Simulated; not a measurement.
# The cluster CsBr₂−: single points with varied inputs

Aim: run the cluster CsBr₂− under a spread of inputs, and see what each costs and gives.

Program: an electronic-structure code, Gaussian basis. Level of theory: the settings change from run to run. These are calculated values, not measurements.

1 further run of the same task is left out (set aside as unsound or not needed). Runs told in other sessions of the task aren't counted.

## (1) The molecule

An earlier PBE0-D4 in a triple-zeta def2 set relaxation fixed the geometry. Cs takes a core potential in def2 sets; no spin-orbit term is included.

3 atoms, charge -1, spin multiplicity 1.

Atoms are counted from 1 here; the program's logs count them from 0.

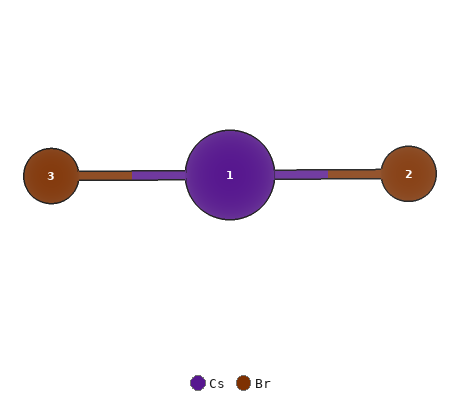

The geometry (caesium purple, bromine brown); atoms are numbered from 1 in the order of the file.

## (2) PBE0/def2-TZVP

Options: multiplicity 3, atoms shaken by 0.08 Å, D3(BJ) with three-body dispersion, the search for lower states set to light.

in.yaml reads:

```yaml
crystal:
  periodic: [false, false, false]
  atoms:
    - {symbol: Cs, position_ang: [0.023132, -0.057260, -0.007176]}
    - {symbol: Br, position_ang: [2.923691, 0.906267, 1.257135]}
    - {symbol: Br, position_ang: [-2.866070, -1.046113, -1.313393]}
basis:
  gaussian: {orbitals: def2-TZVP}
total_charge: -1
magnetization: {spin_polarized: true, initial_magnetization: 2}
hamiltonian: {xc: {name: PBE0}, dispersion: d3bjatm}
scf: {lower_state_search: light}
```

The run is started by

```sh
$ dft run in.yaml --threads 4 --pin off --events-out ev --progress --plain --max-ram 3916MiB
```

Output:

```text
Functional definition: PBE0
  name "PBE0"
  cite "Adamo & Barone, J. Chem. Phys. 110, 6158 (1999) doi:10.1063/1.478522"
  cite "Perdew, Burke & Ernzerhof, Phys. Rev. Lett. 77, 3865 (1996) doi:10.1103/PhysRevLett.77.3865"
  parent pbe
  parameter a = 0.25
  parameter kappa = 0.804
  parameter beta = 0.06672455060314922
  exchange = (1 - a)*pbe_x(kappa = kappa, mu = beta*pi^2/3) + a*exact_x
  correlation = pbe_c(beta = beta)
920 factors; integrals over basis functions are off by at most 4.3e-4 eV
mean field evaluation 1: about -140626.4534 eV, gradient 1.4e1 eV
mean field evaluation 2: about -140626.5734 eV, gradient 1.4e1 eV
mean field evaluation 4: about -140626.8307 eV, gradient 3.5e0 eV
mean field evaluation 8: about -140626.9771 eV, gradient 3.0e-2 eV
mean field evaluation 16: about -140626.9771 eV, gradient 1.5e-3 eV
mean field evaluation 32: about -140626.9771 eV, gradient 4.6e-5 eV
mean field evaluation 64: about -140626.9771 eV, gradient 5.5e-3 eV
mean field evaluation 96: about -140626.9725 eV, gradient 4.0e-1 eV
mean field evaluation 128: about -140626.9087 eV, gradient 3.6e-1 eV
mean field -140626.97710379 eV, -5167.9460881755 hartree, gradient 8.1e-6 eV, S^2 2.004723; 10 other end points of the search recorded, 0 dependent functions left out
reference -140626.97714829 eV, -5167.9460898110 hartree; 41, 39 occupied and 84, 86 virtual orbitals, 920 factors
Total energy: -140627.02763908 eV, -5167.9479453134 hartree
```

It took 34 s on 4 threads of Arm Neoverse V1, shared host; peak memory 0.56 GiB.

⟨S²⟩ 2.005.

## (3) rPW86-PBE/def2-mTZVPP

This run has multiplicity 3, finite nuclei.

in.yaml reads:

```yaml
crystal:
  periodic: [false, false, false]
  atoms:
    - {symbol: Cs, position_ang: [0.000010, 0.000279, -0.000448]}
    - {symbol: Br, position_ang: [2.965142, 0.931686, 1.262788]}
    - {symbol: Br, position_ang: [-2.965152, -0.931964, -1.262331]}
basis:
  gaussian: {orbitals: def2-mTZVPP, nuclear_model: gaussian}
total_charge: -1
magnetization: {spin_polarized: true, initial_magnetization: 2}
hamiltonian: {xc: {name: rPW86-PBE}}
scf: {omitted_lower_state_checks: [starts]}
output: {forces: true}
```

The command is unchanged.

Output:

```text
Functional definition: rPW86-PBE
  name "rPW86-PBE"
  cite "Murray, Lee & Langreth, J. Chem. Theory Comput. 5, 2754 (2009) doi:10.1021/ct900365q"
  cite "Perdew, Burke & Ernzerhof, Phys. Rev. Lett. 77, 3865 (1996) doi:10.1103/PhysRevLett.77.3865"
  parent pbe
  exchange = rpw86_x
  correlation = pbe_c
these checks for a lower state are left out or cut short: starts
1050 factors; their error is unknown
mean field evaluation 1: about -140689.0721 eV, gradient 2.2e1 eV
mean field evaluation 2: about -140688.5601 eV, gradient 2.6e1 eV
mean field evaluation 4: about -140687.6740 eV, gradient 1.2e1 eV
mean field evaluation 8: about -140690.1249 eV, gradient 3.3e-1 eV
mean field evaluation 16: about -140690.0812 eV, gradient 1.7e-2 eV
mean field evaluation 32: about -140690.0812 eV, gradient 9.8e-6 eV
mean field -140690.08123221 eV, -5170.2651221217 hartree, gradient 8.7e-6 eV, S^2 2.001009; 0 other end points of the search recorded, 0 dependent functions left out
the calculation of the forces begins
reference -140690.08135386 eV, -5170.2651265919 hartree; 41, 39 occupied and 60, 62 virtual orbitals, 1050 factors
Total energy: -140690.08135386 eV, -5170.2651265919 hartree
Atom 0 at     0.000010     0.000279    -0.000448 Å, force     0.000320     0.000110     0.000121 eV/Å
Atom 1 at     2.965142     0.931686     1.262788 Å, force     0.059606     0.018727     0.025387 eV/Å
Atom 2 at    -2.965152    -0.931964    -1.262331 Å, force    -0.059926    -0.018837    -0.025509 eV/Å
Dipole moment:    -0.000133    -0.000442     0.000605 e Å
Checks for a lower state left out: starts
```

Run time: 18 s. Hardware: 4 threads of Arm Neoverse V1, shared host.

Largest force 0.068 eV/Å, ⟨S²⟩ 2.001.

## (4) CAM-B3LYP/def2-SVP

Set apart from the defaults: D3(BJ) dispersion.

in.yaml reads:

```yaml
crystal:
  periodic: [false, false, false]
  atoms:
    - {symbol: Cs, position_ang: [0.000010, 0.000279, -0.000448]}
    - {symbol: Br, position_ang: [2.965142, 0.931686, 1.262788]}
    - {symbol: Br, position_ang: [-2.965152, -0.931964, -1.262331]}
basis:
  gaussian: {orbitals: def2-SVP}
total_charge: -1
hamiltonian: {xc: {name: CAM-B3LYP}, dispersion: d3bj}
scf: {omitted_lower_state_checks: [starts]}
```

The command is unchanged.

Output:

```text
Functional definition: CAM-B3LYP
  name "CAM-B3LYP"
  cite "Yanai, Tew & Handy, Chem. Phys. Lett. 393, 51 (2004) doi:10.1016/j.cplett.2004.06.011"
  cite "Iikura, Tsuneda, Yanai & Hirao, J. Chem. Phys. 115, 3540 (2001) doi:10.1063/1.1383587"
  cite "Becke, Phys. Rev. A 38, 3098 (1988) doi:10.1103/PhysRevA.38.3098"
  cite "Lee, Yang & Parr, Phys. Rev. B 37, 785 (1988) doi:10.1103/PhysRevB.37.785"
  cite "Vosko, Wilk & Nusair, Can. J. Phys. 58, 1200 (1980) doi:10.1139/p80-159"
  parameter alpha = 0.19
  parameter beta = 0.46
  parameter omega = 0.33/bohr
  parameter ac = 0.81
  # Exact exchange under (alpha + beta erf(omega r))/r, Becke's under what is left of 1/r.
  exchange = (1 - alpha - beta)*b88_x + beta*b88_x_sr(omega) + alpha*exact_x + beta*exact_x_lr(omega)
  correlation = (1 - ac)*vwn5_c + ac*lyp_c
these checks for a lower state are left out or cut short: starts
836 factors; integrals over basis functions are off by at most 2.5e-4 eV
263 factors; integrals over basis functions are off by at most 2.8e-5 eV
mean field evaluation 1: about -140635.7477 eV, gradient 1.3e1 eV
mean field evaluation 2: about -140635.9757 eV, gradient 5.9e0 eV
mean field evaluation 4: about -140636.0050 eV, gradient 3.1e-1 eV
mean field evaluation 8: about -140636.0276 eV, gradient 1.9e-2 eV
mean field evaluation 16: about -140636.0276 eV, gradient 5.9e-5 eV
mean field -140636.02757724 eV, -5168.2786869402 hartree, gradient 5.9e-5 eV, S^2 0.000000; 0 other end points of the search recorded, 0 dependent functions left out
reference -140636.02770788 eV, -5168.2786917410 hartree; 40, 40 occupied and 48, 48 virtual orbitals, 836 factors
Total energy: -140636.09672864 eV, -5168.2812282075 hartree
Checks for a lower state left out: starts
```

Run time: 1.3 s. Hardware: 4 threads of Arm Neoverse V1, shared host.

## (5) All runs side by side

| level | charge | multiplicity | geometry | functions | energy (eV) | time |
| --- | --- | --- | --- | --- | --- | --- |
| PBE0/def2-TZVP | -1 | 3 | shaken | 125 | -140627.028 | 34 s |
| rPW86-PBE/def2-mTZVPP | -1 | 3 | relaxed | 101 | -140690.081 | 18 s |
| CAM-B3LYP/def2-SVP | -1 | 1 | relaxed | 88 | -140636.097 | 1.3 s |

## (6) What came out

```
quantity                      value
    runs                          3
quickest  CAM-B3LYP/def2-SVP, 1.3 s
 slowest       PBE0/def2-TZVP, 34 s
```

The runs differ in state or geometry as well as level, so their energies can't be set against each other. Run time spans a factor of 26, from CAM-B3LYP/def2-SVP to PBE0/def2-TZVP. The jobs differ in tasks and options as well as level.
